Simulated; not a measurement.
# AlF2 (doublet): one geometry, many settings

Aim: run AlF2 (doublet) at one geometry under a spread of methods and options, and see what each costs and gives.

Computed with an electronic-structure code, Gaussian basis. Level: the settings change from run to run.

43 further runs of the same task are left out: 16 for a known fault of the program, 17 that didn't finish, 10 set aside as unsound or not needed.

## (1) The system

The geometry is a PBE0/def2-TZVP stationary point (not a proven minimum) of the parent state, kept for this charge and spin.

3 atoms, charge 0, spin multiplicity 2.

Atoms are counted from 1 here; the program's logs count them from 0.

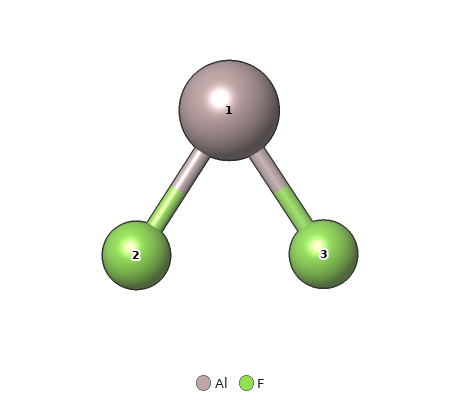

The geometry (aluminium light grey, fluorine green); atoms are numbered from 1 in the order of the file.

## (2) CCSD on ROHF/cc-pVDZ

The input, in.yaml:

```yaml
crystal:
  periodic: [false, false, false]
  atoms:
    - {symbol: Al, position_ang: [0.000000, -0.888930, -0.000475]}
    - {symbol: F, position_ang: [0.000000, 0.631755, -0.984846]}
    - {symbol: F, position_ang: [0.000000, 0.630704, 0.985520]}
basis:
  gaussian: {orbitals: cc-pVDZ}
magnetization: {spin_polarized: false, initial_magnetization: 1}
correlation: {method: ccsd, electrons: valence}
```

Launch:

```bash
$ dft run in.yaml --threads 1 --pin off --events-out ev --progress --plain --max-ram 2393MiB
```

Output, cut to the lines that bear on the results:

```text
Functional definition: HF
  name "HF"
  cite "Fock, Z. Phys. 61, 126 (1930) doi:10.1007/BF01340294"
  parent pbe
[...]
443 factors; integrals over basis functions are off by at most 5.4e-4 eV
[...]
mean field -11994.95555301 eV, -440.8064861003 hartree, gradient 1.1e-6 eV, S^2 0.750000; 6 other end points of the search recorded, 0 dependent functions left out
[...]
determinant -11994.95555301 eV, -440.8064861003 hartree, with singles and doubles -12006.64331365 eV, -441.2360033816 hartree
determinant -11993.28092433 eV, -440.7449446314 hartree, with singles and doubles -12005.33460290 eV, -441.1879091486 hartree
determinant -11993.26717971 eV, -440.7444395261 hartree, with singles and doubles -12006.07964477 eV, -441.2152889324 hartree
determinant -11992.93620569 eV, -440.7322764550 hartree, with singles and doubles -12005.29018890 eV, -441.1862769642 hartree
7 core orbitals not correlated: weight in the atoms' cores, before any rotation towards them, 1.000 or more for the frozen orbitals, at most 0.000 for the correlated occupied ones
reference -11994.95555301 eV, -440.8064861003 hartree; 9, 8 occupied and 30, 31 virtual orbitals, 443 factors
second order -11.59548714 eV of doubles, -0.00849776 eV of singles
cycle   1  -11.69008093 eV  change   -2.3e-3 eV  update   2.1e-3
[...]
cycle   9  -11.69118011 eV  change    7.6e-6 eV  update   4.3e-6
Total energy: -12006.64673312 eV, -441.2361290448 hartree
```

Wall time 4.7 s (1 thread of Arm Neoverse V2, shared host).

From the report: correlation -11.6912 eV; T1 0.027; largest double amplitude 0.02.

## (3) CASSCF(5,4)/cc-pVDZ

Changes to in.yaml since step 2:

```diff
@@ -7,4 +7,5 @@
 basis:
-  gaussian: {orbitals: cc-pVDZ}
+  gaussian: {orbitals: cc-pVDZ, fitting: {mean_field: def2-universal-jkfit}}
 magnetization: {spin_polarized: false, initial_magnetization: 1}
-correlation: {method: ccsd, electrons: valence}
+correlation: {active_space: {window: {electrons: 5, orbitals: 4}}}
+output: {forces: true}
```

Launched as before.

Output, cut to the lines that bear on the results:

```text
Functional definition: HF
  name "HF"
  cite "Fock, Z. Phys. 61, 126 (1930) doi:10.1007/BF01340294"
  parent pbe
[...]
282 factors; integrals over basis functions are off by at most 1.8e-1 eV
[...]
mean field -11994.95130912 eV, -440.8063301403 hartree, gradient 1.7e-6 eV, S^2 0.750000; 6 other end points of the search recorded, 0 dependent functions left out
reference -11994.95130912 eV, -440.8063301403 hartree; 16, 15 occupied and 30, 31 virtual orbitals, 282 factors
state -11995.50995061 eV, -440.8268598362 hartree
[...]
WARN: the results are in doubt because the forces break the atoms' symmetry
Total energy: -11995.50995061 eV, -440.8268598362 hartree
Atom 0 at     0.000000    -0.888930    -0.000475 Å, force     0.000000     6.495683     0.249548 eV/Å
Atom 1 at     0.000000     0.631755    -0.984846 Å, force    -0.000000    -3.055727    -4.359022 eV/Å
Atom 2 at     0.000000     0.630704     0.985520 Å, force    -0.000000    -3.439956     4.109474 eV/Å
Dipole moment:    -0.000000    -1.365228    -0.027765 e Å
In doubt: the forces break the atoms' symmetry
```

Run time: 3.9 s. Hardware: 1 thread of Arm Neoverse V2, shared host.

From the report: 24 determinants; active occupations 2.00, 1.98, 1.00, 0.02. Mind the lines of doubt at the end of the log.

## (4) CCSD on UHF/6-31G*

The input, in.yaml:

```yaml
crystal:
  periodic: [false, false, false]
  atoms:
    - {symbol: Al, position_ang: [0.000000, -0.888930, -0.000475]}
    - {symbol: F, position_ang: [0.000000, 0.631755, -0.984846]}
    - {symbol: F, position_ang: [0.000000, 0.630704, 0.985520]}
basis:
  gaussian: {orbitals: "6-31G*"}
magnetization: {spin_polarized: true, initial_magnetization: 1}
correlation: {method: ccsd, electrons: outside_noble_gas, diis_vectors: 1}
accuracy: high
scf: {lower_state_search: full}
output: {forces: true}
```

Same command.

Output, cut to the lines that bear on the results:

```text
Functional definition: HF
  name "HF"
  cite "Fock, Z. Phys. 61, 126 (1930) doi:10.1007/BF01340294"
  parent pbe
[...]
923 factors; integrals over basis functions are off by at most 2.7e-9 eV
[...]
mean field -11994.27444581 eV, -440.7814558722 hartree, gradient 2.1e-8 eV, S^2 0.752943; 8 other end points of the search recorded, 0 dependent functions left out
determinant -11994.27444581 eV, -440.7814558722 hartree, with singles and doubles -12005.13957017 eV, -441.1807418278 hartree
determinant -11992.73244530 eV, -440.7247883989 hartree, with singles and doubles -12003.82515438 eV, -441.1324379384 hartree
determinant -11991.03494347 eV, -440.6624063570 hartree, with singles and doubles -12002.18674869 eV, -441.0722276399 hartree
7 core orbitals not correlated: weight in the atoms' cores, before any rotation towards them, 1.000 or more for the frozen orbitals, at most 0.000 for the correlated occupied ones
reference -11994.27444581 eV, -440.7814558722 hartree; 9, 8 occupied and 33, 34 virtual orbitals, 923 factors
second order -10.80945552 eV of doubles, -0.00000000 eV of singles
cycle   1  -10.86557648 eV  change   -4.5e-4 eV  update   1.8e-3
[...]
cycle  37  -10.86619772 eV  change    1.4e-9 eV  update   1.8e-9
[...]
Total energy: -12005.14064353 eV, -441.1807812730 hartree
Atom 0 at     0.000000    -0.888930    -0.000475 Å, force    -0.000000     7.072183     0.003775 eV/Å
Atom 1 at     0.000000     0.631755    -0.984846 Å, force    -0.000000    -3.534017    -3.887565 eV/Å
Atom 2 at     0.000000     0.630704     0.985520 Å, force     0.000000    -3.538165     3.883790 eV/Å
Dipole moment:    -0.000000    -1.184798    -0.000632 e Å
```

Run time: 21 s. Hardware: 1 thread of Arm Neoverse V2, shared host.

From the report: ⟨S²⟩ of the determinant 0.753 (pure doublet: 0.75); correlation -10.8662 eV; T1 0.026; largest double amplitude 0.02.

## (5) The runs in one table

Where basis and cores are those of an earlier UCCSDT(Q)/cc-pVDZ run (-12006.9360 eV), and the state is the same kind, the miss against it is given. † marks a result that the program doubts.

```tsv
level	correlated	functions	energy (eV)	from UCCSDT(Q) (meV)	time
CCSD on ROHF/cc-pVDZ	valence	46	-12006.6467	289.2	4.7 s
CASSCF(5,4)/cc-pVDZ †		46	-11995.5100	11426.0	3.9 s
CCSD on UHF/6-31G*	outside noble gas	49	-12005.1406		21 s
```

## (6) Summary of results

| quantity | value |
| --- | --- |
| runs | 3 |
| quickest | CASSCF(5,4)/cc-pVDZ †, 3.9 s |
| slowest | CCSD on UHF/6-31G*, 21 s |

Total energies in different bases, with other cores or another treatment of relativity can't be set against each other. CCSD on UHF/6-31G* took 5 times as long as CASSCF(5,4)/cc-pVDZ †; the jobs differ in more than the method. Hartree-Fock, CASSCF and CASCI lack dynamic correlation by design.
